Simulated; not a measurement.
# H_i (bond centre, by P) (+1) in a 54-atom cell of BP (F-43m)

One charge state (+1) of a hydrogen interstitial in BP (F-43m), run in a cell of 54 host atoms with 1 H put in.

Program: an electronic-structure code. Level of theory: plane-wave PAW DFT, r2SCAN; relaxation and single points of a defect supercell at fixed charge in a uniform background. Results are calculated unless marked as measured.

### 1. The starting structure

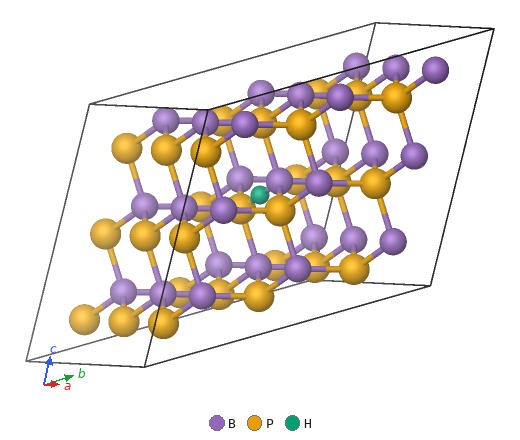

The starting structure, seen slightly off an axis (boron purple, phosphorus orange, hydrogen teal).

The cell holds 55 atoms: 27 B, 27 P and 1 H. Its edges and angles: a = 9.623 Å, b = 9.623 Å, c = 9.623 Å, α = 60.0°, β = 60.0°, γ = 60.0°. It derives from BP (space group F-43m). Nearest the centre at fractional (0.292, 0.625, 0.625): H55 at 0.00 Å, B35 at 0.98 Å, P10 at 0.98 Å, P28 at 2.47 Å, P16 at 2.47 Å, P12 at 2.47 Å, B29 at 2.47 Å, B33 at 2.47 Å. The cell carries charge +1.

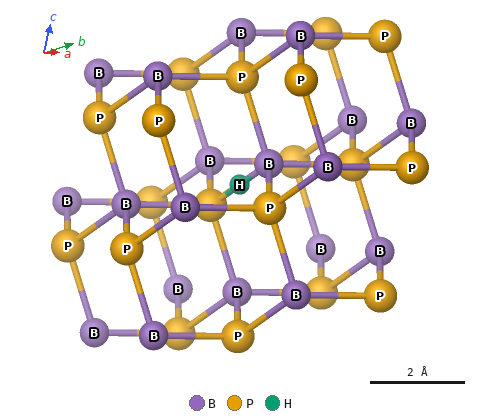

The atoms within 5 Å of the centre.

Coordinates:

```xyz
55
Lattice="0.0000 6.8046 6.8046 6.8046 0.0000 6.8046 6.8046 6.8046 0.0000" Properties=species:S:1:pos:R:3 pbc="T T T"
B     0.0000    0.0000    0.0000
P     3.4023    3.4023    3.4023
B     2.2682    2.2682    0.0000
P     5.6705    5.6705    3.4023
B     4.5364    4.5364    0.0000
P     7.9386    7.9386    3.4023
B     2.2682    0.0000    2.2682
P     5.6705    3.4023    5.6705
B     4.5364    2.2682    2.2682
P     7.9386    5.6705    5.6705
B     6.8046    4.5364    2.2682
P    10.2068    7.9386    5.6705
B     4.5364    0.0000    4.5364
P     7.9386    3.4023    7.9386
B     6.8046    2.2682    4.5364
P    10.2068    5.6705    7.9386
B     9.0727    4.5364    4.5364
P    12.4750    7.9386    7.9386
B     0.0000    2.2682    2.2682
P     3.4023    5.6705    5.6705
B     2.2682    4.5364    2.2682
P     5.6705    7.9386    5.6705
B     4.5364    6.8046    2.2682
P     7.9386   10.2068    5.6705
B     2.2682    2.2682    4.5364
P     5.6705    5.6705    7.9386
B     4.5364    4.5364    4.5364
P     7.9386    7.9386    7.9386
B     6.8046    6.8046    4.5364
P    10.2068   10.2068    7.9386
B     4.5364    2.2682    6.8046
P     7.9386    5.6705   10.2068
B     6.8046    4.5364    6.8046
P    10.2068    7.9386   10.2068
B     9.0727    6.8046    6.8046
P    12.4750   10.2068   10.2068
B     0.0000    4.5364    4.5364
P     3.4023    7.9386    7.9386
B     2.2682    6.8046    4.5364
P     5.6705   10.2068    7.9386
B     4.5364    9.0727    4.5364
P     7.9386   12.4750    7.9386
B     2.2682    4.5364    6.8046
P     5.6705    7.9386   10.2068
B     4.5364    6.8046    6.8046
P     7.9386   10.2068   10.2068
B     6.8046    9.0727    6.8046
P    10.2068   12.4750   10.2068
B     4.5364    4.5364    9.0727
P     7.9386    7.9386   12.4750
B     6.8046    6.8046    9.0727
P    10.2068   10.2068   12.4750
B     9.0727    9.0727    9.0727
P    12.4750   12.4750   12.4750
H     8.5057    6.2375    6.2375
```

Screening for the image-charge correction: ε∞ = 9.31, ε0 = 9.42, computed on the host (DFPT, PBEsol, on the r2SCAN cell), and a cell off the functional's own equilibrium shifts the ionic part.

The cell's shortest repeat is 9.6 Å.

### 2. Geometry, r2SCAN

Each atom starts 0.05 Å or so off its site in a random direction: a symmetric start keeps its symmetry, and would miss off-centre moves and Jahn–Teller distortions. Forces are taken on a 2×2×2 shifted mesh. The cell holds 1 electron fewer than the neutral one, with a uniform background that keeps it neutral on the whole.

The input, qp1.relax/input.yaml:

```yaml
crystal:
  lattice:
    - [0.0, 2.26818541, 2.26818541]
    - [2.26818541, 0.0, 2.26818541]
    - [2.26818541, 2.26818541, 0.0]
  atoms:
    - { symbol: B, position: [0.0, 0.0, 0.0] }
    - { symbol: P, position: [0.75, 0.75, 0.75] }
  supercell: [3, 3, 3]
  defects: [{ interstitial: { symbol: H, position: [0.291667, 0.625, 0.625] } }]
total_charge: 1
basis:
  ecutwfc: 500
  xc_grid: 2
hamiltonian:
  xc: r2scan
  pseudopotentials: { kind: paw, paw: { folder: soft_1 } }
kpoints:
  mp_grid: { grid: [2, 2, 2], shift: [0.5, 0.5, 0.5] }
scf:
  occupations: { method: fixed }
  max_iter: 100
output:
  forces: true
  charged_corrections: { epsilon: 9.31, static_epsilon: 9.42 }
relax:
  f_tol: 0.02
  max_steps: 80
  random_displacement: { amplitude: 0.05, seed: 5829 }
checkpoint:
  write: "../qp1.relax.run"
  compress: false
  write_wavefunctions: true
  write_every: 100000
```

The run is started by

```sh
> dft run input.yaml --threads 4 --pin off --max-ram 7536MiB --backend cpu --events-out ev --progress --plain --runs-dir out
```

Numbers of over 12 decimals in the logs are rounded to 6 here.

What it wrote:

```text
[... repeated set-up lines and file paths are left out, and long positions are rounded to six places ...]
Engine: dft, x86_64-unknown-linux-gnu
Pseudopotentials: kind: paw
Pseudopotential: B, paw, valence charge 3, recommended cutoff 500 eV (meta_gga), soft_1/B.paw
Pseudopotential: P, paw, valence charge 5, recommended cutoff 500 eV (meta_gga), soft_1/P.paw
Pseudopotential: H, paw, valence charge 1, recommended cutoff 500 eV (meta_gga), soft_1/H.paw
Functional definition: r2SCAN
  parameter k0 = 0.174
  parameter k1 = 0.065
  parameter a1 = 4.9479
  exchange = r2scan_x(k0 = k0, k1 = k1, a1 = a1)
  correlation = r2scan_c
Crystal: 55 atoms, lattice volume = 630.129 Å³
Basis set: ecut = 500 eV, 16049 PW (Γ), exchange–correlation on 144×144×144 points (8 copies of the dense FFT grid, shifted against one another)
Bands: 163, of which v1, the nominal top of the filled ones, is band 108 counted from 1 (107 counted from 0)
Symmetry: 1 space group operations
k-points: 4 of 8 (time reversal used)
Non-local potential: B, projectors of the file, l = 0: 2, l = 1: 2, l = 2: 1
Non-local potential: P, projectors of the file, l = 0: 2, l = 1: 2, l = 2: 1
Non-local potential: H, projectors of the file, l = 0: 2, l = 1: 1
PAW form: soft (Blöchl's): semilocal exchange-correlation on the pseudo side does not see the compensation charge
PAW frozen core: B, regenerated for the run's functional (the file was generated under x = pbe(κ = 0.804, μ = 0.219515), c = pbe(β = 0.066725))
PAW frozen core: P, regenerated for the run's functional (the file was generated under x = pbe(κ = 0.804, μ = 0.219515), c = pbe(β = 0.066725))
PAW one-centre angular grid: B, 302 points (default); XC on 223 of its mesh's 2233 points in the sphere
PAW one-centre angular grid: P, 302 points (default); XC on 160 Gauss nodes
PAW one-centre angular grid: H, 302 points (default); XC on 160 Gauss nodes
Initial density: superposition of atomic densities (chi_scale 0.1, normalization cell, long waves kept (reshape's long-wave potential 0.01 eV rms))
Initial wavefunctions: pseudopotential atomic-orbital guess
Functional: x = r2scan, c = r2scan; τ floored in thin density (d = 2e-4 eV/Å³)
SCF iter   1: F=—  HF=-24777.985219 eV  |F-HF|=—  |Δ(HF+E_count)|=         —  Δρ=9.02e-2  dr2=5.37e1  dr2_τ=5.96e0  ethr=3.10e-3  ⟨swp⟩=5.8  Hψ=2316  notcnv=0  defer=200
preconditioner: auto → Resta (q_TF=auto, 2.282 Å⁻¹)  ε∞=4.4  [insulator: Δε(μ)=2.157 eV  Ē_g=11.800 eV  n_scr=136 (ndim 8)  ℏωp=21.7 eV  f_vac=0.000  ε∞_Penn≈4.4]
SCF iter   2: F=—  HF=-24767.770939 eV  |F-HF|=—  |Δ(HF+E_count)|=    1.02e1  Δρ=4.51e-2  dr2=1.19e1  dr2_τ=2.80e-1  ethr=3.10e-3  ⟨swp⟩=3.0  Hψ=1161  notcnv=0  defer=208
SCF iter   3: F=—  HF=-24766.562019 eV  |F-HF|=—  |Δ(HF+E_count)|=    1.21e0  Δρ=8.51e-3  dr2=5.05e-1  dr2_τ=1.86e-2  ethr=3.10e-3  ⟨swp⟩=2.2  Hψ=921  notcnv=0  defer=201
SCF iter   4: F=—  HF=-24766.583320 eV  |F-HF|=—  |Δ(HF+E_count)|=   2.13e-2  Δρ=1.54e-3  dr2=1.02e-2  dr2_τ=7.51e-4  ethr=2.34e-4  ⟨swp⟩=3.8  Hψ=909  notcnv=0  defer=212
SCF iter   5: F=—  HF=-24766.588146 eV  |F-HF|=—  |Δ(HF+E_count)|=   4.83e-3  Δρ=2.52e-4  dr2=4.87e-4  dr2_τ=4.05e-5  ethr=4.71e-6  ⟨swp⟩=2.8  Hψ=911  notcnv=0  defer=212
SCF iter   6: F=—  HF=-24766.588015 eV  |F-HF|=—  |Δ(HF+E_count)|=   1.31e-4  Δρ=5.15e-5  dr2=1.70e-5  dr2_τ=1.01e-6  ethr=2.26e-7  ⟨swp⟩=2.8  Hψ=1224  notcnv=0  defer=212
SCF iter   7: F=-24766.588017 eV  HF=-24766.588017 eV  |F-HF|=1.82e-7  |Δ(HF+E_count)|=   2.79e-6  Δρ=7.85e-6  dr2=4.49e-7  dr2_τ=3.93e-8  ethr=4.63e-9  ⟨swp⟩=5.0  Hψ=2138  notcnv=0
SCF 1 converged in 7 iterations: F = -24766.588017 eV  dr2 = 4.49e-7
  greatest PAW one-centre occupation: 0.784 electrons in one spin orbital (limit 2), on the P atom at site 9 (counted from 0), in its partial waves of l = 0
relax step   1: F+E_penalty+E_count = -24766.58801729 eV  Δ(F+E_penalty+E_count) = +0.000e0 eV  max|allowed force component| = 1.901e1 eV/Å  Δτ_max = 0.0000 Å  (7 SCF iters, dr2 threshold 1.00e-5 eV, accepted)
[... the SCF cycles and remarks between the steps are left out from here to the last step ...]
relax step   2: F+E_penalty+E_count = -24771.75498529 eV  Δ(F+E_penalty+E_count) = -5.167e0 eV  max|allowed force component| = 7.268e0 eV/Å  Δτ_max = 0.1486 Å  (5 SCF iters, dr2 threshold 1.00e-4 eV, accepted)
relax step   3: F+E_penalty+E_count = -24773.53800608 eV  Δ(F+E_penalty+E_count) = -1.783e0 eV  max|allowed force component| = 2.793e0 eV/Å  Δτ_max = 0.1651 Å  (5 SCF iters, dr2 threshold 1.00e-4 eV, accepted)
relax step   4: F+E_penalty+E_count = -24773.88240136 eV  Δ(F+E_penalty+E_count) = -3.444e-1 eV  max|allowed force component| = 5.050e-1 eV/Å  Δτ_max = 0.2000 Å  (5 SCF iters, dr2 threshold 1.00e-4 eV, accepted)
relax step   5: F+E_penalty+E_count = -24773.95226607 eV  Δ(F+E_penalty+E_count) = -6.986e-2 eV  max|allowed force component| = 1.638e-1 eV/Å  Δτ_max = 0.2000 Å  (5 SCF iters, dr2 threshold 1.59e-5 eV, accepted)
relax step   6: F+E_penalty+E_count = -24773.96609583 eV  Δ(F+E_penalty+E_count) = -1.383e-2 eV  max|allowed force component| = 1.324e-1 eV/Å  Δτ_max = 0.1169 Å  (5 SCF iters, dr2 threshold 1.68e-6 eV, accepted)
relax step   7: F+E_penalty+E_count = -24773.97017367 eV  Δ(F+E_penalty+E_count) = -4.078e-3 eV  max|allowed force component| = 7.936e-2 eV/Å  Δτ_max = 0.0871 Å  (5 SCF iters, dr2 threshold 1.84e-6 eV, accepted)
relax step   8: F+E_penalty+E_count = -24773.97113652 eV  Δ(F+E_penalty+E_count) = -9.629e-4 eV  max|allowed force component| = 1.988e-2 eV/Å  Δτ_max = 0.0625 Å  (4 SCF iters, dr2 threshold 2.26e-6 eV, accepted)
relax step   9: F+E_penalty+E_count = -24773.97113666 eV  Δ(F+E_penalty+E_count) = -1.382e-7 eV  max|allowed force component| = 1.974e-2 eV/Å  Δτ_max = 0.0000 Å  (3 SCF iters, accepted)
relax step  10: F+E_penalty+E_count = -24773.97143075 eV  Δ(F+E_penalty+E_count) = -2.941e-4 eV  max|allowed force component| = 1.483e-2 eV/Å  Δτ_max = 0.0303 Å  (5 SCF iters, accepted)
relax step  11: F+E_penalty+E_count = -24773.97163824 eV  Δ(F+E_penalty+E_count) = -2.075e-4 eV  max|allowed force component| = 2.742e-2 eV/Å  Δτ_max = 0.0557 Å  (5 SCF iters, accepted)
relax step  12: F+E_penalty+E_count = -24773.97171483 eV  Δ(F+E_penalty+E_count) = -7.659e-5 eV  max|allowed force component| = 2.657e-2 eV/Å  Δτ_max = 0.0252 Å  (4 SCF iters, dr2 threshold 4.24e-7 eV, accepted)
relax step  13: F+E_penalty+E_count = -24773.97177592 eV  Δ(F+E_penalty+E_count) = -6.109e-5 eV  max|allowed force component| = 1.561e-2 eV/Å  Δτ_max = 0.0286 Å  (4 SCF iters, dr2 threshold 6.63e-7 eV, accepted)
iter 1 solved again at ethr=4.06e-11 eV; its pass at ethr=3.10e-3 eV (dr2=8.77e-8 eV) is discarded
SCF iter   1: F=—  HF=-24773.971776 eV  |F-HF|=—  |Δ(HF+E_count)|=         —  Δρ=4.90e-6  dr2=8.76e-8  dr2_τ=7.22e-9  ethr=4.06e-11  ⟨swp⟩=1.0  Hψ=1536  notcnv=0  defer=194
SCF iter   2: F=-24773.971776 eV  HF=-24773.971776 eV  |F-HF|=3.78e-8  |Δ(HF+E_count)|=   5.28e-8  Δρ=2.94e-6  dr2=3.14e-8  dr2_τ=1.50e-9  ethr=4.06e-11  ⟨swp⟩=3.5  Hψ=1571  notcnv=0
SCF 14 converged in 2 iterations: F = -24773.971776 eV  dr2 = 3.14e-8
relax step  14: F+E_penalty+E_count = -24773.97177593 eV  Δ(F+E_penalty+E_count) = -1.136e-8 eV  max|allowed force component| = 1.564e-2 eV/Å  Δτ_max = 0.0000 Å  (2 SCF iters, accepted)
NSCF: frozen V_eff on 4 k-points
the band table was solved once a step of the walk had ended and its energy, with any forces and stress, was formed, with the checks that follow a solve (3918 applications of the Hamiltonian). They found nothing against the state; [...]
iter 1 solved again at ethr=1.45e-11 eV; its pass at ethr=3.10e-3 eV (dr2=3.13e-8 eV) is discarded
SCF iter   1: F=—  HF=-24773.971776 eV  |F-HF|=—  |Δ(HF+E_count)|=         —  Δρ=2.94e-6  dr2=3.13e-8  dr2_τ=1.50e-9  ethr=1.45e-11  ⟨swp⟩=1.0  Hψ=1820  notcnv=0
SCF iter   2: F=-24773.971776 eV  HF=-24773.971776 eV  |F-HF|=1.54e-8  |Δ(HF+E_count)|=   2.60e-8  Δρ=1.81e-6  dr2=1.24e-8  dr2_τ=5.29e-10  ethr=1.45e-11  ⟨swp⟩=3.0  Hψ=1531  notcnv=0
SCF 15 converged in 2 iterations: F = -24773.971776 eV  dr2 = 1.24e-8
NSCF: frozen V_eff on 4 k-points
the band table was solved once a step of the walk had ended and its energy, with any forces and stress, was formed, with the checks that follow a solve (2447 applications of the Hamiltonian). They found nothing against the state; [...]
SCF converged after 2 iterations
Free energy (F): -24773.971776 eV
Harris-Foulkes:  -24773.971776 eV  (|F-HF|=1.54e-8)
Internal energy: -24773.971776 eV  (E = F + TS)
E sigma→0 (E₀):  -24773.971776 eV
Fermi energy:    8.985431 eV
--- Per-component energies (eV) ---
  E_band       = 507.664767
  E_kinetic    = 3264.214460
  E_local      = -1648.560091  (includes V_loc(G=0)·N_el)
  E_nonlocal   = 1048.122674
  E_hartree    = 465.981425
  E_xc         = -2742.173849
  E_vxc        = -2944.965489  (∫ρ·V_xc dr)
  E_paw        = -17432.182883  (= ΣΔE_a)
  E_vpaw       = -276.683112  (= ΣTr[D̂ρ^β])
  E_aug_tail   = -0.000074  (compensation charges beyond the density's cutoff)
  E_vtau       = 133.573547  (kinetic-family band-sum trace: ∫τ·v_τ [+ j·A + Jᵃ·Aᵃ] dr)
  E_ewald      = -7726.422756
  E_core_change = -2.950681  (= ΣΔE_core)
  E_smearing   = -0.000000  (= −TS)
  E_closure    = 0.000000  (closes the sum)
  E_deformation_potential = 16.295632  (in the stress; not in F)
  Σ components = -24773.971776   (vs F -24773.971776, Δ=0.00e0)
--- Forces (eV/Å), atoms counted from 1 ---
  atom   1  B     -0.00054215    -0.00075492    -0.00051035
  atom   2  P     -0.00146286    -0.00085127     0.00010527
  [... 7 atoms left out ...]
  atom  10  P      0.00066201     0.00149863    -0.00147633
  [... 1 atom left out ...]
  atom  12  P     -0.00205963    -0.00332423    -0.00120585
  [... 3 atoms left out ...]
  atom  16  P     -0.00217743     0.00050620    -0.00171015
  atom  17  B      0.00200491     0.00014643     0.00064962
  [... 10 atoms left out ...]
  atom  28  P     -0.00147605     0.00045944     0.00172246
  atom  29  B      0.00109811     0.00118369     0.00198981
  [... 3 atoms left out ...]
  atom  33  B      0.00043936     0.00200010     0.00132562
  [... 1 atom left out ...]
  atom  35  B     -0.01511133    -0.00530447    -0.00403863
  [... 11 atoms left out ...]
  atom  47  B      0.00130349    -0.00047978    -0.00004191
  [... 7 atoms left out ...]
  atom  55  H      0.01556020     0.00485584     0.00339355
  max |Σ_I F_I| component: 7.26e-3 eV/Å
--- Charged-cell corrections in eV (Makov–Payne, q = +1.000 e, ε = 9.420) ---
  F (periodic)     = -24773.971776  (uncorrected; the corrections below are reported, never added to it)
  E_corr1          = +0.257494  (monopole, q²α_M/2εL)
  F Makov-Payne    = -24773.714282  (F + E_corr1; no measured alignment; for a localised charge, not one spread in a band: unchecked)
  no potential alignment in this run, which stands beside a crystal: run the host's input off dft write-host-input, and read the two finished runs by dft place-levels (neither reads a slab, a wire or a sheet, whose cell leaves a vacuum)
--- Band table (eV) ---
  k-point 0: bands = ["-7.0127", "-6.0192", "-5.5634", "-5.2286", [... 155 left out ...] "15.6200", "15.7652", "15.7890", "16.4907"]
  k-point 1: bands = ["-6.7242", "-6.2679", "-5.9995", "-5.6113", [... 155 left out ...] "15.6856", "15.7278", "15.8461", "15.8844"]
  [... further k-points left out ...]
--- Relaxed structure (14 steps of the walk, 14 accepted, 0 SCFs on fresh bases) ---
  F+E_penalty+E_count = -24773.97177593 eV   max|allowed force component| = 1.564e-2 eV/Å
  atoms:
    - { symbol: B, position: [-0.001479, 0.001067, -0.000318] }
    - { symbol: P, position: [0.248047, 0.250009, 0.248686] }
    [... 7 atoms left out ...]
    - { symbol: P, position: [0.235624, 0.571974, 0.570598] }
    [... 1 atom left out ...]
    - { symbol: P, position: [0.247632, 0.582777, 0.921019] }
    [... 3 atoms left out ...]
    - { symbol: P, position: [0.247648, 0.922518, 0.581504] }
    - { symbol: B, position: [-0.005516, 0.670416, 0.668982] }
    [... 10 atoms left out ...]
    - { symbol: P, position: [0.591539, 0.585155, 0.583802] }
    - { symbol: B, position: [0.331032, 0.328038, 0.666343] }
    [... 3 atoms left out ...]
    - { symbol: B, position: [0.330957, 0.667647, 0.326524] }
    [... 1 atom left out ...]
    - { symbol: B, position: [0.343542, 0.679978, 0.678563] }
    [... 11 atoms left out ...]
    - { symbol: B, position: [0.664279, 0.335244, 0.667376] }
    [... 7 atoms left out ...]
    - { symbol: H, position: [0.358660, 0.599769, 0.595331] }
```

Run time: 3.2 min. Hardware: 4 threads of Intel Xeon Platinum 8259CL at 2.50GHz (Skylake/Cascade Lake), shared host; peak memory 3.1 GiB.

The steps of the relaxation:

```
step  energy less that of the first step (eV)  largest force component (eV/Å)
   1                                   0.0000                         19.0074
   2                                  -5.1670                          7.2682
   3                                  -6.9500                          2.7928
   4                                  -7.2944                          0.5050
   5                                  -7.3642                          0.1638
   6                                  -7.3781                          0.1324
   7                                  -7.3822                          0.0794
   8                                  -7.3831                          0.0199
   9                                  -7.3831                          0.0197
  10                                  -7.3834                          0.0148
  11                                  -7.3836                          0.0274
  12                                  -7.3837                          0.0266
  13                                  -7.3838                          0.0156
  14                                  -7.3838                          0.0156
```

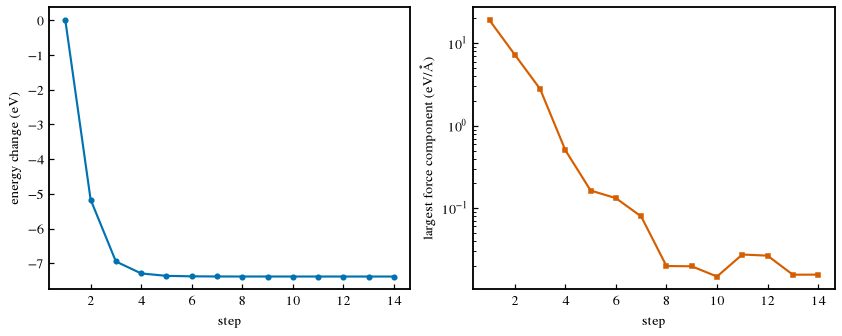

Energy and largest force along the relaxation.

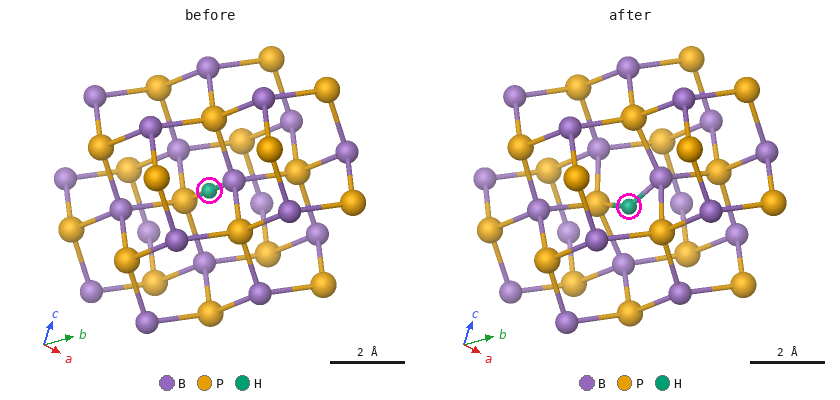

Before and after: the atoms that start within 5 Å of the centre. H55, which moves most, is ringed if it is among them.

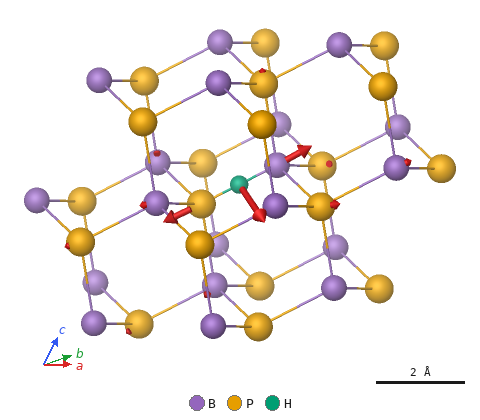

Displacements in the relaxation from the typed sites near the centre, exaggerated, the mean shift taken out; the longest in the cell stands for 0.53 Å.

The atoms that moved most (Å, from the sites as typed, ahead of the random displacement, the mean shift of all atoms taken out):

| atom | dx | dy | dz | length |
| --- | --- | --- | --- | --- |
| H55 | -0.371 | 0.262 | 0.282 | 0.535 |
| P10 | -0.161 | -0.177 | -0.177 | 0.298 |
| B35 | 0.174 | 0.158 | 0.158 | 0.283 |
| P28 | 0.018 | 0.067 | 0.066 | 0.096 |
| B33 | -0.037 | -0.055 | -0.011 | 0.067 |
| B29 | -0.036 | -0.010 | -0.054 | 0.065 |
| B53 | 0.036 | 0.037 | 0.037 | 0.064 |
| B17 | 0.044 | -0.014 | -0.014 | 0.048 |

The largest force component ends at 0.0156 eV/Å, within the tolerance of 0.02 eV/Å. The energy fell by 7.38 eV, counted from the randomly displaced start.

Neighbours of H55 at the end:

| atom | distance (Å) |
| --- | --- |
| B35 | 1.284 |
| P10 | 1.481 |
| P28 | 2.123 |
| B33 | 2.453 |
| B29 | 2.470 |
| P16 | 2.686 |
| P12 | 2.703 |
| B51 | 2.881 |
| B47 | 2.898 |

[end of part 1 of 2]

[Logs are printed without paths, hosts, clocks, repeated set-up lines and the standing remarks that a program may print on its own settings, such as how far it seeks lower states.]

[Hosts, paths, dates, database ids (printed as entryN), source tags and the programs' standing remarks are cut or masked in the printed files.]

[A defect's name tells the site on which it was built; relaxed atoms can leave that site.]

[For some hosts the program warned that the k-mesh of the response run may be too coarse for force constants and the static dielectric constant; such warnings are not shown here.]
